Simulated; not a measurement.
# Angle-resolved view of bilayer T-GeI2, part 2 of 4

Wanted: the bands by layer, the work function or ionisation potential, and valence spectra of bilayer T-GeI2. Spin–orbit coupling is left out of the bands unless a step names it.

DFT, PBEsol, plane-wave PAW, default files, scalar-relativistic.

So far, gap on the k-mesh (eV): step 2 (relaxing the atoms) 1.95.

### Step 3. Layer-resolved bands, DOS and potential

This is the main run. States are solved along the surface zone's path and weighed by where they lie along the normal, since photoemission sees the top layers.

The input, input.yaml:

```yaml
crystal:
  lattice:
    - [4.1300000002, 0.0, 0.0]
    - [-2.0650000001, 3.5766849178, 0.0]
    - [0.0, 0.0, 25.185]
  atoms:
    - { symbol: I, position: [0.3333333333, 0.6666666667, 0.7004005678] }
    - { symbol: Ge, position: [0.0, 0.0, 0.6310210216] }
    - { symbol: I, position: [0.6666666667, 0.3333333333, 0.5616307522] }
    - { symbol: I, position: [0.3333333333, 0.6666666667, 0.4383692478] }
    - { symbol: Ge, position: [0.0, 0.0, 0.3689789784] }
    - { symbol: I, position: [0.6666666667, 0.3333333333, 0.2995994322] }
kpoints:
  mp_grid: { grid: [6, 6, 1] }
scf:
  occupations: { method: fermi_dirac, width: 0.02 }
  n_extra_bands: 12
hamiltonian:
  xc: pbesol
  pseudopotentials: { kind: paw }
output:
  forces: true
  write_potential: true
  volumetric_format: []
  dos:
    projected: true
    de: 0.05
    e_range: [-30, 12]
    method: { smearing: { sigma: 0.12, scheme: gaussian } }
  eigenstates:
    kpoints:
      - [0.33333333, 0.33333333, 0.0]
      - [0.31666667, 0.31666667, 0.0]
      - [0.3, 0.3, 0.0]
      - [0.28333333, 0.28333333, 0.0]
      - [0.26666667, 0.26666667, 0.0]
      - [0.25, 0.25, 0.0]
      # [... 40 more points ...]
      - [0.36666667, 0.26666667, 0.0]
      - [0.35, 0.3, 0.0]
    e_range: [-8.0, 6.0]
    unfold:
      supercell_matrix: [[1, 0, 0], [0, 1, 0], [0, 0, 1]]
      layers:
        axis: 3
        edges: [0.140775, 0.403674, 0.403774, 0.596226, 0.596326, 0.859224]
```

Run with:

```
$ dft run input.yaml --threads 4 --pin off --max-ram 11264MiB --backend cpu --events-out ev --progress --plain --runs-dir out
```

Numbers of over 12 decimals in the logs are rounded to 6 here.

Output:

```text
[...]
Crystal: 6 atoms, lattice volume = 372.025 Å³
Basis set: ecut = 420 eV, 7189 PW (Γ), exchange–correlation on 60×60×360 points (8 copies of the dense FFT grid, shifted against one another)
Bands: 60, of which v1, the nominal top of the filled ones, is band 48 counted from 1 (47 counted from 0)
Symmetry: 12 space group operations
[...]
k-points: 7 of 36
[...]
SCF iter   1: F=—  HF=-38238.080202 eV  |F-HF|=—  |Δ(HF+E_count)|=         —  Δρ=1.28e-3  dr2=1.42e-2  ethr=1.77e-3  ⟨swp⟩=11.1  Hψ=1987  notcnv=0
[...]
SCF iter   8: F=-38238.075798 eV  HF=-38238.075798 eV  |F-HF|=3.84e-8  |Δ(HF+E_count)|=   7.92e-7  Δρ=3.21e-6  dr2=7.16e-8  ethr=1.04e-10  ⟨swp⟩=18.4  Hψ=3557  notcnv=0
SCF 1 converged in 8 iterations: F = -38238.075798 eV  dr2 = 7.16e-8
[...]
NSCF: frozen V_eff on 48 k-points
WARN: The input density's exchange-correlation potential varies sharply where the density is thin. Do not read a vacuum level from v_tot or v_xc, or from such a field of the output density. On a cell that repeats whose density bears no net charge and no dipole along the vacuum's axis use v_es (v_loc + v_h of the components); under efield.dipole_correction with no amplitude use v_es + v_field, which holds any external [...]
SCF converged after 8 iterations
Free energy (F): -38238.075798 eV
[...]
Internal energy: -38238.075798 eV  (E = F + TS)
E sigma→0 (E₀):  -38238.075798 eV
Fermi energy:    1.947191 eV
[...]
--- Forces (eV/Å), atoms counted from 1 ---
  atom   1  I      0.00000000    -0.00000000     0.05986510
  atom   2  Ge     0.00000000     0.00000000     0.03226449
  atom   3  I      0.00000000     0.00000000     0.03690734
  atom   4  I      0.00000000    -0.00000000    -0.03690734
  atom   5  Ge    -0.00000000    -0.00000000    -0.03226449
  atom   6  I      0.00000000     0.00000000    -0.05986510
  max |Σ_I F_I| component: 1.39e-17 eV/Å
--- Band table (eV; the first three rows and the last of 7) ---
  k-point 0: bands = [... 44 lower, -0.0301, -0.0301, 0.0654, 0.8575, 2.9025, 3.0751, 3.4756, 3.4756, ... 8 higher]
  k-point 1: bands = [... 44 lower, -0.1215, 0.0424, 0.7487, 0.9560, 3.2476, 3.5694, 3.7997, 3.9590, ... 8 higher]
  k-point 2: bands = [... 44 lower, -0.3672, -0.1363, 0.0110, 0.3546, 3.5438, 3.8951, 4.1517, 4.2439, ... 8 higher]
  k-point 6: bands = [... 44 lower, -0.5447, -0.5447, 0.1370, 0.6304, 4.0215, 4.0215, 4.6760, 4.7449, ... 8 higher]
```

Wall time 16 s (4 threads of Arm Neoverse V1, shared host); peak memory 1.1 GiB.

Numbers from this step:

| Property | Result |
| --- | --- |
| free energy | -38238.0758 eV |
| gap on the k-mesh | 1.947 eV |
| zero of energy | valence-band maximum |
| share of occupied states in no projected shell | 0.0036 of the occupied states in the window |

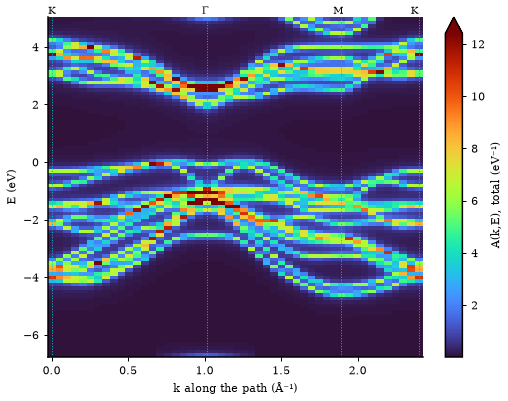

A(k,E), total over k along the path and E. Zero: valence-band maximum.

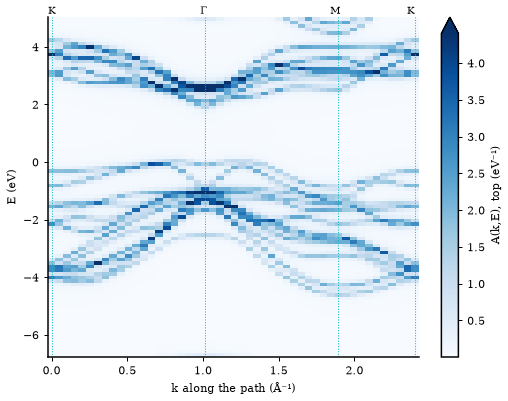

A(k,E), top over k along the path and E. Zero: valence-band maximum.

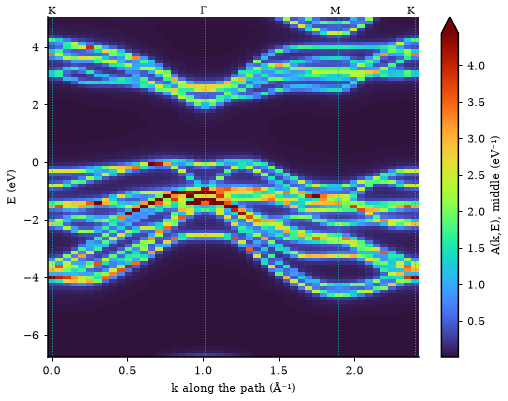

A(k,E), middle over k along the path and E. Zero: valence-band maximum.

Peaks of A(k,E) at the labelled points: for each region the eleven nearest the zero at most, each over 6 % of that point's highest, and the highest may be left out; weight and spread sum the levels within three half widths or 0.3 eV, so near peaks share levels. Peaks of the spectral function, the first 40 of 95 rows:

| point | weight on | E (eV) | A (1/eV) | weight near the peak | rms spread of levels (eV) |
| --- | --- | --- | --- | --- | --- |
| K | total | -4.03 | 13.23 | 2 | 0 |
| K | total | -3.69 | 18.6 | 4 | 0.095 |
| K | total | -3.49 | 7.339 | 4 | 0.095 |
| K | total | -2.13 | 12.76 | 2 | 0 |
| K | total | -1.51 | 12.56 | 2 | 0 |
| K | total | -0.83 | 6.298 | 1 | 0 |
| K | total | -0.33 | 6.453 | 1 | 0 |
| K | total | 3.07 | 12.69 | 2 | 0 |
| K | total | 3.79 | 14.97 | 3 | 0.032 |
| K | total | 4.21 | 6.527 | 1 | 0 |
| K | top | -4.03 | 3.726 | 0.559 | 0 |
| K | top | -3.69 | 6.336 | 1.318 | 0.092 |
| K | top | -3.49 | 2.266 | 1.318 | 0.092 |
| K | top | -2.13 | 4.184 | 0.657 | 0 |
| K | top | -1.51 | 3.57 | 0.568 | 0 |
| K | top | -0.83 | 1.921 | 0.305 | 0 |
| K | top | -0.33 | 1.917 | 0.297 | 0 |
| K | top | 3.07 | 4.81 | 0.758 | 0 |
| K | top | 3.79 | 5.615 | 1.1 | 0.032 |
| K | top | 4.21 | 2.113 | 0.322 | 0 |
| K | middle | -4.03 | 5.772 | 0.88 | 0 |
| K | middle | -3.71 | 6.105 | 1.363 | 0.101 |
| K | middle | -3.49 | 2.803 | 1.363 | 0.101 |
| K | middle | -2.13 | 4.386 | 0.686 | 0 |
| K | middle | -1.51 | 5.411 | 0.864 | 0 |
| K | middle | -0.83 | 2.454 | 0.389 | 0 |
| K | middle | -0.33 | 2.617 | 0.406 | 0 |
| K | middle | 3.07 | 3.065 | 0.482 | 0 |
| K | middle | 3.79 | 3.729 | 0.797 | 0.034 |
| K | middle | 4.21 | 2.294 | 0.355 | 0 |
| Γ | total | -2.55 | 6.447 | 1 | 0 |
| Γ | total | -1.67 | 7.09 | 1 | 0 |
| Γ | total | -1.35 | 16.2 | 6 | 0.113 |
| Γ | total | -1.27 | 16.57 | 8 | 0.145 |
| Γ | total | -1.09 | 16.97 | 9 | 0.162 |
| Γ | total | -0.99 | 17.5 | 7 | 0.129 |
| Γ | total | -0.09 | 6.304 | 1 | 0 |
| Γ | total | 1.95 | 7.019 | 2 | 0.086 |
| Γ | total | 2.11 | 7.071 | 2 | 0.086 |
| Γ | total | 2.53 | 14.06 | 4 | 0.067 |

The DOS has structure finer than the step of the table below, so its rows give means over 2.5 eV, whole bins alone (the curve runs from -26.2 to 6.32 eV). Peaks (eV: height): total -24.28: 88.5, -12.08: 14.0; I 5p -3.18: 5.62, -1.88: 8.69, -1.48: 9.20, -0.58: 4.32; I 5s -12.08: 13.1; Ge 4s -7.78: 5.31, -7.38: 2.77, -0.58: 1.09; Ge 4p -12.28: 0.939, -3.18: 1.86, 3.02: 6.07.

The DOS by E, zero at the valence-band maximum; means over each step; values in states/eV/cell:

| E (eV) | total | I 5p | I 5s | Ge 4s | Ge 4p | Ge 3d |
| --- | --- | --- | --- | --- | --- | --- |
| -15.0 | 0 | 0 | 0 | 0 | 0 | 0 |
| -12.5 | 3.20 | 0.0297 | 2.85 | 0.113 | 0.207 | 7.0e-4 |
| -10.0 | 0 | 0 | 0 | 0 | 0 | 0 |
| -7.5 | 1.60 | 0.365 | 0.140 | 1.09 | 2.7e-4 | 0 |
| -5.0 | 1.06 | 0.701 | 0.0169 | 0.00114 | 0.333 | 0 |
| -2.5 | 6.23 | 5.09 | 0.0593 | 0.0710 | 0.969 | 9.8e-4 |
| 0.0 | 2.31 | 1.93 | 0.00461 | 0.309 | 0.0398 | 3.1e-4 |
| 2.5 | 4.06 | 1.10 | 0.107 | 0.00323 | 2.56 | 0 |
| 5.0 | 2.79 | 0.282 | 0.0144 | 0.00153 | 0.420 | 0 |

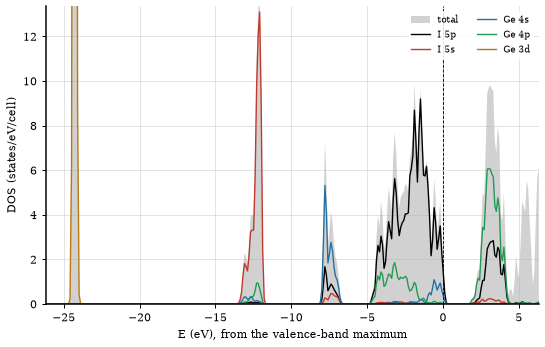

DOS, plotted against E. The peaks of deep states run off the scale.

Simulated valence spectra by photon energy, shown to 13 eV, since a deeper line would dwarf them at some energies; the 100 % can be that line's tail at the edge; this run's widths, added to any smearing of the DOS itself: Gaussian 0.2 eV, Lorentzian 0.1 eV. Table of intensity by binding energy, zero at the valence-band maximum; values in % of the maximum within 13 eV:

| binding energy (eV) | 21.2 eV | 100 eV | 1486.7 eV | 2150 eV | 8047.8 eV |
| --- | --- | --- | --- | --- | --- |
| 0 | 20.3 | 7.53 | 15.0 | 14.5 | 9.29 |
| 2 | 94.4 | 27.6 | 53.2 | 50.2 | 29.4 |
| 4 | 34.5 | 9.88 | 22.0 | 20.5 | 11.7 |
| 6 | 0.481 | 0.373 | 0.539 | 0.513 | 0.360 |
| 8 | 4.88 | 8.16 | 12.1 | 11.8 | 9.04 |
| 10 | 0.101 | 0.393 | 0.378 | 0.362 | 0.316 |
| 12 | - | 78.7 | 76.8 | 76.8 | 76.7 |

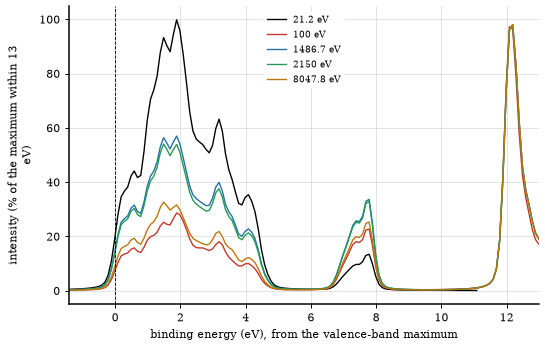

Intensity, plotted against binding energy.

Maxima picked by a test of local sharpness, so broad peaks and shoulders can be missing; peaks within 0.45 eV of a curve's cut are left out. Valence peaks, by row:

| photon energy (eV) | binding energy (eV) | height (% of the maximum within 13 eV) | main shell | its share (%) |
| --- | --- | --- | --- | --- |
| 21.2 | 7.759 | 13.82 | I 5p | 99.7 |
| 21.2 | 4.059 | 35.62 | I 5p | 86.88 |
| 21.2 | 3.159 | 63.24 | I 5p | 90.36 |
| 21.2 | 1.909 | 100 | I 5p | 96.89 |
| 21.2 | 1.509 | 93.48 | I 5p | 98.81 |
| 21.2 | 0.5588 | 44.32 | I 5p | 99.12 |
| 100 | 24.26 | 2910 | Ge 3d | 100 |
| 100 | 12.11 | 100 | I 5s | 98.17 |
| 100 | 7.759 | 23.47 | Ge 4s | 75.82 |
| 100 | 7.409 | 18.08 | Ge 4s | 65.95 |
| 100 | 4.059 | 10.12 | I 5p | 78.01 |
| 100 | 3.209 | 18.07 | I 5p | 81.67 |
| 100 | 1.909 | 28.8 | I 5p | 92.97 |
| 100 | 1.509 | 25.25 | I 5p | 94.15 |
| 100 | 0.5588 | 15.9 | I 5p | 71.94 |
| 1487 | 24.26 | 759.6 | Ge 3d | 99.98 |
| 1487 | 12.16 | 100 | I 5s | 96.42 |
| 1487 | 7.759 | 34.75 | Ge 4s | 71.14 |
| 1487 | 4.059 | 22.83 | I 5p | 80.13 |
| 1487 | 3.159 | 40.06 | I 5p | 83.94 |
| 1487 | 1.859 | 57.08 | I 5p | 93.53 |
| 1487 | 1.509 | 56.51 | I 5p | 95.92 |
| 1487 | 0.5588 | 31.78 | I 5p | 80.28 |
| 2150 | 24.26 | 399.6 | Ge 3d | 99.97 |
| 2150 | 12.16 | 100 | I 5s | 96.94 |
| 2150 | 7.759 | 33.94 | Ge 4s | 71.42 |
| 2150 | 4.059 | 21.37 | I 5p | 82.36 |
| 2150 | 3.159 | 37.75 | I 5p | 85.63 |
| 2150 | 1.859 | 54 | I 5p | 94.12 |
| 2150 | 1.509 | 54.17 | I 5p | 96.15 |
| 2150 | 0.5588 | 30.56 | I 5p | 80.08 |
| 8048 | 24.26 | 28.23 | Ge 3d | 99.69 |
| 8048 | 12.16 | 100 | I 5s | 98.56 |
| 8048 | 7.759 | 26.13 | Ge 4s | 74.52 |
| 8048 | 7.409 | 19.94 | Ge 4s | 65.4 |
| 8048 | 4.059 | 12.2 | I 5p | 86.97 |
| 8048 | 3.159 | 21.97 | I 5p | 88.62 |
| 8048 | 1.859 | 31.72 | I 5p | 94.84 |
| 8048 | 1.509 | 32.69 | I 5p | 95.89 |
| 8048 | 0.5588 | 19.47 | I 5p | 75.44 |

From the valence-band maximum. Table of planar mean, electrostatic potential by z:

| z (Å) | planar mean, electrostatic potential (eV) |
| --- | --- |
| 0 | 5.56 |
| 1 | 5.56 |
| 2 | 5.56 |
| 3 | 5.56 |
| 4 | 5.55 |
| 5 | 5.53 |
| 6 | 5.01 |
| 7 | -0.748 |
| 8 | -1.91 |
| 9 | -3.54 |
| 10 | -1.72 |
| 11 | -0.875 |
| 12 | 2.27 |
| 13 | 3.60 |
| 14 | -0.824 |
| 15 | -1.62 |
| 16 | -4.16 |
| 17 | -1.94 |
| 18 | -0.975 |
| 19 | 4.60 |
| 20 | 5.51 |
| 21 | 5.55 |
| 22 | 5.56 |
| 23 | 5.56 |
| 24 | 5.56 |
| 25 | 5.56 |

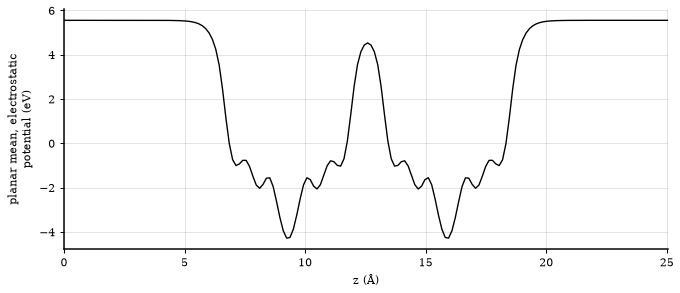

Planar mean, electrostatic potential against z.

The intensity has structure finer than the step of the table below, so its rows give means over 2.5 eV, whole bins alone (the curve runs from -26.2 to 1.42 eV). Peaks (eV: height): Ge K-beta valence -12.28: 22.9, -3.18: 100.0; Ge K-beta valence, E along x -12.38: 22.2, -3.18: 100; Ge K-beta valence, E along y -12.38: 22.2, -3.18: 100; Ge K-beta valence, E along z -12.18: 24.4, -3.18: 99.4; Ge L3-N1 -7.58: 99.8, -0.48: 29.1.

Shapes are the site's partial DOS without matrix elements, which overweights lines from ligand s bands. Table of intensity by emission energy less the core level's binding energy, zero at the valence-band maximum; means over each step; values in % of the unpolarised maximum:

| emission energy less the core level's binding energy (eV) | Ge K-beta valence | Ge K-beta valence, E along x | Ge K-beta valence, E along y | Ge K-beta valence, E along z | Ge L3-N1 |
| --- | --- | --- | --- | --- | --- |
| -22.5 | 0.594 | 0.593 | 0.593 | 0.596 | 0.146 |
| -20.0 | 0.878 | 0.877 | 0.877 | 0.882 | 0.218 |
| -17.5 | 1.54 | 1.54 | 1.54 | 1.53 | 0.379 |
| -15.0 | 4.39 | 4.48 | 4.48 | 4.19 | 1.19 |
| -12.5 | 17.4 | 17.1 | 17.1 | 18.0 | 6.71 |
| -10.0 | 7.45 | 7.18 | 7.18 | 7.98 | 5.70 |
| -7.5 | 9.33 | 9.15 | 9.15 | 9.69 | 55.7 |
| -5.0 | 47.1 | 46.0 | 46.0 | 49.5 | 5.84 |
| -2.5 | 82.2 | 83.1 | 83.1 | 80.5 | 6.81 |
| 0.0 | 21.2 | 22.3 | 22.3 | 18.9 | 16.2 |

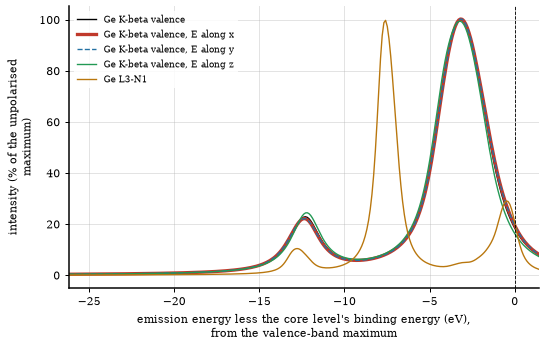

Intensity, plotted against emission energy less the core level's binding energy.

Sums over each group's atoms; left-over states aren't shared out by site. Site centres, by row:

| group | element | shell | occupied states | centre of occupied part (eV) | centre up to the window's top (eV) |
| --- | --- | --- | --- | --- | --- |
| layer 1 | I | 5s | 1.917 | -11.83 | -11.26 |
| layer 1 | I | 5p | 5.076 | -2.306 | -1.487 |
| layer 2 | Ge | 4s | 1.98 | -6.278 | -6.248 |
| layer 2 | Ge | 4p | 1.937 | -4.298 | 0.6508 |
| layer 2 | Ge | 3d | 10 | -24.27 | -24.27 |
| layer 3 | I | 5s | 1.919 | -11.85 | -11.29 |
| layer 3 | I | 5p | 5.067 | -2.394 | -1.55 |
| other layers | I | 5s | 3.836 | -11.84 | -11.28 |
| other layers | I | 5p | 10.14 | -2.35 | -1.519 |
| other layers | Ge | 4s | 1.98 | -6.278 | -6.248 |
| other layers | Ge | 4p | 1.937 | -4.298 | 0.6508 |
| other layers | Ge | 3d | 10 | -24.27 | -24.27 |

Shapes are the site's partial DOS without matrix elements, which overweights lines from ligand s bands. Emission peaks, by row:

| line | energy (eV) | height (%) |
| --- | --- | --- |
| Ge K-beta valence | -12.31 | 22.88 |
| Ge K-beta valence | -3.159 | 100 |
| Ge K-beta valence, E along x | -12.36 | 22.19 |
| Ge K-beta valence, E along x | -3.159 | 100.3 |
| Ge K-beta valence, E along y | -12.36 | 22.19 |
| Ge K-beta valence, E along y | -3.159 | 100.3 |
| Ge K-beta valence, E along z | -12.21 | 24.49 |
| Ge K-beta valence, E along z | -3.209 | 99.46 |
| Ge L3-N1 | -12.81 | 10.44 |
| Ge L3-N1 | -7.609 | 100 |
| Ge L3-N1 | -0.4588 | 29.14 |

Table of broadened DOS, unweighted empty DOS by E, zero at the valence-band maximum; read off at these points:

| E (eV) | broadened DOS, unweighted empty DOS (states/eV/cell) |
| --- | --- |
| 1.000 | 3.1e-5 |
| 1.250 | 0.00120 |
| 1.500 | 0.0206 |
| 1.750 | 0.136 |
| 2.000 | 0.529 |
| 2.250 | 1.48 |
| 2.500 | 3.40 |
| 2.750 | 6.17 |
| 3.000 | 8.48 |
| 3.166 | 8.96 |
| 3.250 | 8.80 |
| 3.500 | 7.58 |
| 3.750 | 5.81 |
| 4.000 | 3.72 |
| 4.250 | 1.78 |
| 4.500 | 0.951 |
| 4.750 | 1.30 |
| 5.000 | 2.29 |
| 5.250 | 3.65 |
| 5.466 | 4.27 |
| 5.500 | 4.22 |

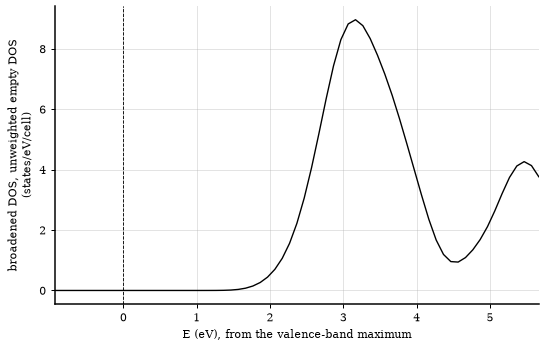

Broadened DOS, unweighted empty DOS against E.

Recipe: projected DOS times atomic cross section and asymmetry factor (unpolarised light, 90° from the beam), occupied states only, Fermi edge at 300 K, a Lorentzian width of 0.1 eV growing by 0 eV per eV of binding energy, and a resolution of 0.2 eV. Each atom is damped by exp[−depth/(λ cos θ)], θ = 75° from the normal, λ from the universal curve. Curves are cut 10 eV under the photon energy, above any shell that the free atom's threshold puts out of reach, or at the lower edge of the window: 11.1 eV at 21.2 eV, 26.2 eV at 100 eV, 26.2 eV at 1486.7 eV, 26.2 eV at 2150 eV and 26.2 eV at 8047.8 eV. Matrix elements of the solid and inelastic losses aren't modelled, nor non-dipole terms, which matter above 3 keV.

Share of each shell in the spectrum's area (%), by photon energy:

| shell | 21.2 eV | 100 eV | 1486.7 eV | 2150 eV | 8047.8 eV |
| --- | --- | --- | --- | --- | --- |
| I 5s | 0.0 | 5.4 | 12.9 | 17.9 | 38.6 |
| I 5p | 95.1 | 4.9 | 25.7 | 33.8 | 42.8 |
| Ge 4s | 0.0 | 1.5 | 4.9 | 6.6 | 11.3 |
| Ge 4p | 4.9 | 0.4 | 2.2 | 2.4 | 1.5 |
| Ge 3d | 0.0 | 87.8 | 54.3 | 39.3 | 5.8 |

Regions along c: top from 15.0 to 21.6 Å, middle from 10.2 to 15.0 Å.

States with weight above 0.08 nearest the zero at K of the zone, within the window kept, -7.0 to 5.0 eV (levels that the program groups as degenerate share a row):

| E (eV) | weight, total | weight, top | weight, middle |
| --- | --- | --- | --- |
| -3.71 | 1.00 | 0.27 | 0.47 |
| -3.69 | 2.00 | 0.75 | 0.50 |
| -3.48 | 1.00 | 0.30 | 0.39 |
| -2.12 | 2.00 | 0.66 | 0.69 |
| -1.50 | 2.00 | 0.57 | 0.86 |
| -0.82 | 1.00 | 0.30 | 0.39 |
| -0.33 | 1.00 | 0.30 | 0.41 |
| 3.07 | 2.00 | 0.76 | 0.48 |
| 3.72 | 1.00 | 0.34 | 0.33 |
| 3.79 | 2.00 | 0.76 | 0.47 |

States with weight above 0.08 nearest the zero at Γ of the zone, within the window kept, -7.0 to 5.0 eV (levels that the program groups as degenerate share a row):

| E (eV) | weight, total | weight, top | weight, middle |
| --- | --- | --- | --- |
| -1.67 | 1.00 | 0.38 | 0.23 |
| -1.36 | 2.00 | 0.38 | 1.25 |
| -1.26 | 2.00 | 0.68 | 0.64 |
| -1.08 | 2.00 | 0.78 | 0.43 |
| -0.99 | 2.00 | 0.50 | 1.00 |
| -0.89 | 1.00 | 0.39 | 0.21 |
| -0.10 | 1.00 | 0.30 | 0.41 |
| 1.95 | 1.00 | 0.35 | 0.30 |
| 2.12 | 1.00 | 0.33 | 0.34 |
| 2.52 | 2.00 | 0.80 | 0.40 |

States with weight above 0.08 nearest the zero at M of the zone, within the window kept, -7.0 to 5.0 eV (levels that the program groups as degenerate share a row):

| E (eV) | weight, total | weight, top | weight, middle |
| --- | --- | --- | --- |
| -2.73 | 1.00 | 0.37 | 0.26 |
| -2.71 | 1.00 | 0.29 | 0.43 |
| -2.57 | 1.00 | 0.35 | 0.30 |
| -2.14 | 1.00 | 0.31 | 0.38 |
| -1.65 | 1.00 | 0.34 | 0.32 |
| -1.46 | 1.00 | 0.30 | 0.40 |
| -1.37 | 1.00 | 0.32 | 0.37 |
| -1.20 | 1.00 | 0.26 | 0.49 |
| -0.86 | 1.00 | 0.31 | 0.37 |
| 2.54 | 1.00 | 0.35 | 0.31 |

The largest force component on a free atom is 0.060 eV/Å, a little over the usual target of 0.03 eV/Å.

(Part 2 of 4 ends here.)

[Logs are printed without paths, hosts, clocks, repeated set-up lines and the standing remarks that a program may print on its own settings, such as how far it seeks lower states.]

[Hosts, paths, dates, database ids (printed as entryN), source tags and the programs' standing remarks are cut or masked in the printed files.]

[Maps of the electrostatic potential energy from the program leave out the sawtooth potential of an applied field or a dipole correction, so their vacuum need not be flat; work functions include it.]
